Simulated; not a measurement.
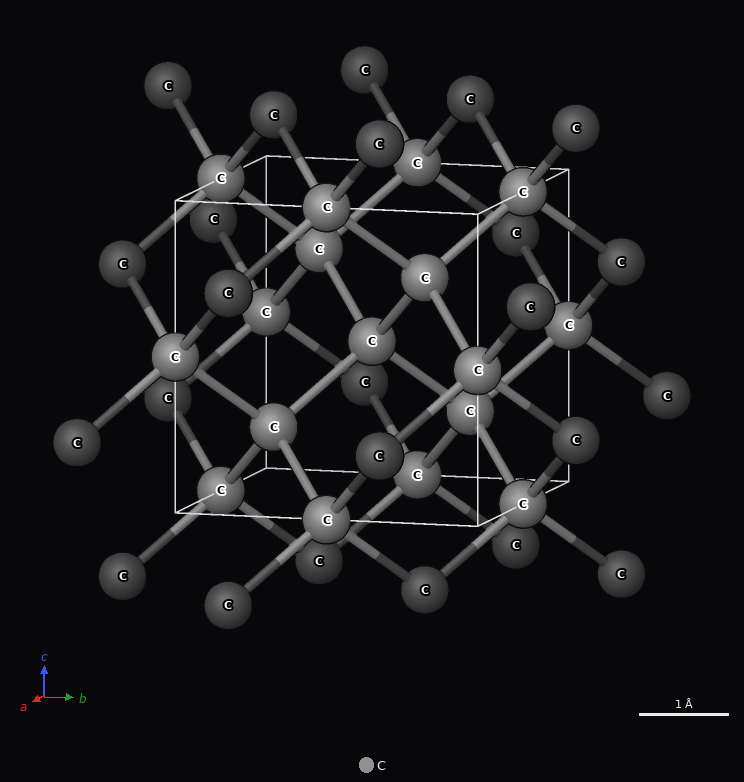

Fig. 1: The structure as given in the input (ball-and-stick view of the cell 4 times as large as that of the calculation, set on its symmetry axes, seen slightly off an axis; neighbours outside the cell are drawn fainter). An atom can appear more than once, as a periodic image.

C: single-point calculation

System: C (2 atoms in the cell).
Method: DFT, PBEsol, plane waves, PAW, no spin polarisation.

The structure derives from an entry of the Crystallography Open Database.

Input
```yaml
crystal:
  lattice:
    - [0.0, 1.776904614, 1.776904614]
    - [1.776904614, 0.0, 1.776904614]
    - [1.776904614, 1.776904614, 0.0]
  atoms:
    - { symbol: C, position: [0.5, 0.5, 0.5] }
    - { symbol: C, position: [0.75, 0.75, 0.75] }
basis:
  ecutwfc: 420
kpoints:
  mp_grid: { grid: [12, 12, 12] }
hamiltonian:
  xc: pbesol
scf:
  occupations: { method: gaussian, width: 0.02 }
  mixing: { preconditioner: none }
output:
  forces: true
  eigenvalues: true
  stress: true
```

Run as:
```bash
dft run input.yaml --threads 4 --pin off --max-ram 10240MiB --backend cpu --events-out ev --progress --plain --runs-dir out
```

What the program printed
```
Engine: dft, x86_64-unknown-linux-gnu
Pseudopotentials: kind: paw
Pseudopotential: C, paw, valence charge 4, recommended cutoff 420 eV (normal), C.paw
Functional definition: PBEsol
  exchange = pbesol_x
  correlation = pbesol_c
Crystal: 2 atoms, lattice volume = 11.221 Å³
Basis set: ecut = 420 eV, 229 PW (Γ), exchange–correlation on 36×36×36 points (8 copies of the dense FFT grid, shifted against one another)
Bands: 8, of which v1, the nominal top of the filled ones, is band 4 counted from 1 (3 counted from 0)
Symmetry: 48 space group operations
Space group: Fd-3m (ITA 227), of the structure as read, at distance tolerance 2.2e-5 Å
k-points: 72 of 1728
Non-local potential: C, projectors of the file, l = 0: 2, l = 1: 2, l = 2: 1
PAW form: soft (Blöchl's): semilocal exchange-correlation on the pseudo side does not see the compensation charge
PAW frozen core: C, regenerated for the run's functional, and the local potential with it (the file was generated under x = pbe(κ = 0.804, μ = 0.2195149727645171), c = pbe(β = 0.06672455060314922))
PAW one-centre angular grid: C, 110 points (default); XC on 64 Gauss nodes
Initial density: superposition of atomic densities (neutral atoms: chi_scale 0, normalization atom), corrected by the library's trained network
Initial wavefunctions: pseudopotential atomic-orbital guess
Functional: x = pbesol(κ = 0.804, μ = 0.12345679012345678), c = pbesol(β = 0.046)
SCF iter   1: F=—  HF=-493.336842 eV  |F-HF|=—  |Δ(HF+E_count)|=         —  Δρ=5.71e-3  dr2=2.96e-3  ethr=1.77e-3  ⟨swp⟩=5.1  Hψ=3750  notcnv=0
SCF iter   2: F=—  HF=-493.336052 eV  |F-HF|=—  |Δ(HF+E_count)|=   7.90e-4  Δρ=2.04e-3  dr2=3.55e-4  ethr=3.69e-5  ⟨swp⟩=2.1  Hψ=1452  notcnv=0
SCF iter   3: F=—  HF=-493.335997 eV  |F-HF|=—  |Δ(HF+E_count)|=   5.53e-5  Δρ=2.61e-4  dr2=2.77e-6  ethr=4.44e-6  ⟨swp⟩=2.0  Hψ=864  notcnv=0
SCF iter   4: F=—  HF=-493.335999 eV  |F-HF|=—  |Δ(HF+E_count)|=   1.47e-6  Δρ=2.96e-5  dr2=6.14e-8  ethr=3.46e-8  ⟨swp⟩=2.0  Hψ=848  notcnv=0
iter 5 did not close the SCF: its close was put off for the readings that it lacked (scf_convergence_deferred on its scf_iter line)
SCF iter   5: F=-493.335999 eV  HF=-493.335999 eV  |F-HF|=1.31e-10  |Δ(HF+E_count)|=   2.33e-8  Δρ=3.85e-6  dr2=4.46e-10  ethr=7.67e-10  ⟨swp⟩=2.0  Hψ=866  notcnv=0
SCF iter   6: F=-493.335999 eV  HF=-493.335999 eV  |F-HF|=1.14e-13  |Δ(HF+E_count)|=  1.86e-10  Δρ=9.08e-8  dr2=3.54e-13  ethr=5.57e-12  ⟨swp⟩=1.1  Hψ=1654  notcnv=0
SCF 1 converged in 6 iterations: F = -493.335999 eV  dr2 = 3.54e-13
  greatest PAW one-centre occupation: 0.643 electrons in one spin orbital (limit 2), on the C atom at site 1 (counted from 0), in its partial waves of l = 0
```

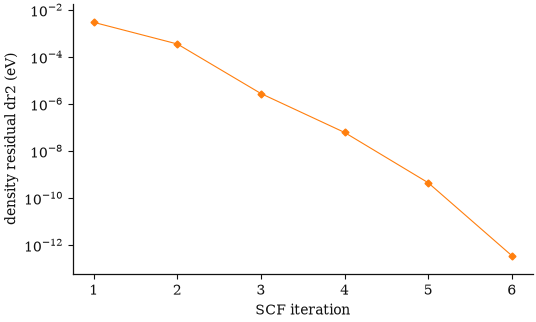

Fig. 2: Convergence of the self-consistent field: density residual dr2 against the SCF iteration. The residual falls at every step.

```
SCF converged after 6 iterations
Free energy (F): -493.335999 eV
Harris-Foulkes:  -493.335999 eV  (|F-HF|=1.14e-13)
Internal energy: -493.335999 eV  (E = F + TS)
E sigma→0 (E₀):  -493.335999 eV
Fermi energy:    15.519840 eV
--- Per-component energies (eV) ---
  E_band       = 35.319683
  E_kinetic    = 184.674626
  E_local      = -120.850135  (includes V_loc(G=0)·N_el)
  E_nonlocal   = 53.511032
  E_hartree    = 26.158138
  E_xc         = -96.918680
  E_vxc        = -120.694062  (∫ρ·V_xc dr)
  E_paw        = -190.725754  (= ΣΔE_a)
  E_vpaw       = -13.638077  (= ΣTr[D̂ρ^β])
  E_aug_tail   = 0.000017  (compensation charges beyond the density's cutoff)
  E_ewald      = -349.227444
  E_core_change = 0.042201  (= ΣΔE_core)
  E_smearing   = -0.000000  (= −TS)
  E_closure    = 0.000000  (closes the sum)
  Σ components = -493.335999   (vs F -493.335999, Δ=0.00e0)
--- Forces (eV/Å), atoms counted from 1 ---
  atom   1  C     -0.00000000    -0.00000000    -0.00000000
  atom   2  C     -0.00000000     0.00000000     0.00000000
  max |Σ_I F_I| component: 2.22e-16 eV/Å
--- Stress (GPa, compression-positive) ---
       -0.001144      -0.000000      -0.000000
        0.000000      -0.001144      -0.000000
       -0.000000      -0.000000      -0.001144
  P = ⅓ Tr σ = -0.0011 GPa (-0.011 kbar)
--- Band table (eV; the first three rows and the last of 72) ---
  k-point 0: bands = ["-8.1814", "13.4869", "13.4869", "13.4869", "19.0573", "19.0573", "19.0573", "27.0474"]
  k-point 1: bands = ["-7.9872", "12.2402", "13.1570", "13.1570", "19.4883", "19.4883", "19.7893", "27.1954"]
  k-point 2: bands = ["-7.4069", "9.6789", "12.4437", "12.4437", "20.4196", "20.4196", "20.9061", "27.6172"]
  k-point 71: bands = ["1.4689", "1.4689", "4.9758", "4.9758", "23.9949", "23.9949", "25.9136", "25.9136"]
```

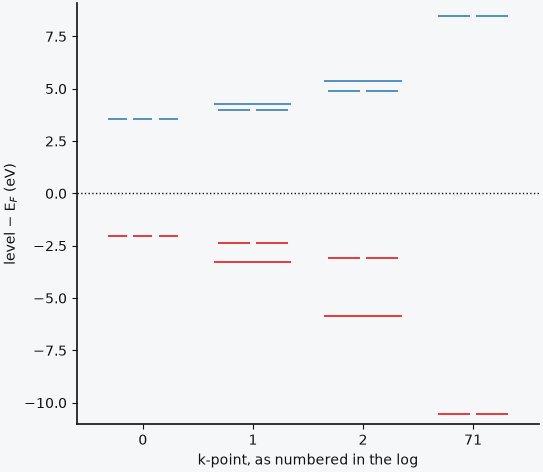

Fig. 3: Kohn–Sham levels near the Fermi level (dotted) at the few k-points that the log prints; levels within 0.02 eV of each other stand side by side. Among these points the highest filled and lowest empty levels are 5.57 eV apart; the gap on the full mesh, 4.07 eV, has an edge at a point that isn't printed.

Summary

| quantity | value |
| --- | --- |
| outcome | converged |
| space group (tolerance 0.01 Å) | Fd-3m (227) |
| electrons treated | 8 |
| free energy | −493.3360 eV |
| Fermi energy | 15.520 eV |
| gap on the k-point mesh | 4.07 eV |
| pressure | 0.00 GPa |
| largest force (length of the vector) | under 0.001 eV/Å |
| hardware | 4 threads of Intel Xeon @ 2.50GHz (Skylake/Cascade Lake), 192 GiB of memory available, shared host |
| wall time | 0.51 s (CPU time 1 s) |
| peak memory | 0.31 GiB |

Notes

Settings chosen away from the usual ones: scf.mixing.preconditioner set to none.
